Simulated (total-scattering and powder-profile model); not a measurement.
# VSbO₄: how vibrations blur the distances

VSbO₄ (space group Cm, No. 8), with a = 9.011 Å, b = 6.521 Å, c = 6.220 Å and β = 133.6° (computed by DFT). G(r) was computed for X-rays from the same positions with three strengths of thermal motion, and cut at Q = 22 Å⁻¹.

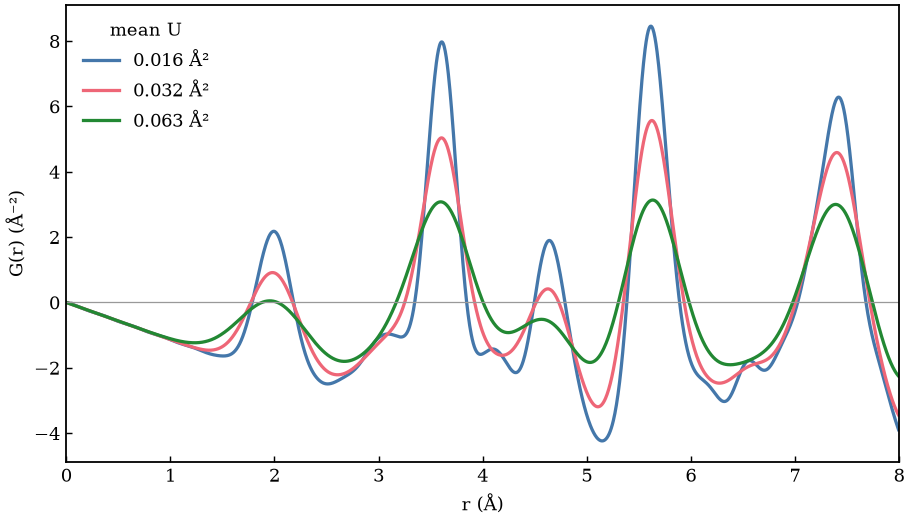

The highest peak shown, at 5.62 Å, sinks from 8.5 to 3.1 Å⁻² as the mean square displacement of the atoms (along one direction) goes from 0.016 to 0.063 Å². A pair's distance spreads by the displacements of both atoms, so its peak has the variance Uᵢ + Uⱼ; the number of pairs, and with it the area, stays. In this model the atoms move independently. Real neighbours move partly together, which keeps the first peaks sharper. Whether VSbO₄ takes this structure at room conditions isn't tested here.
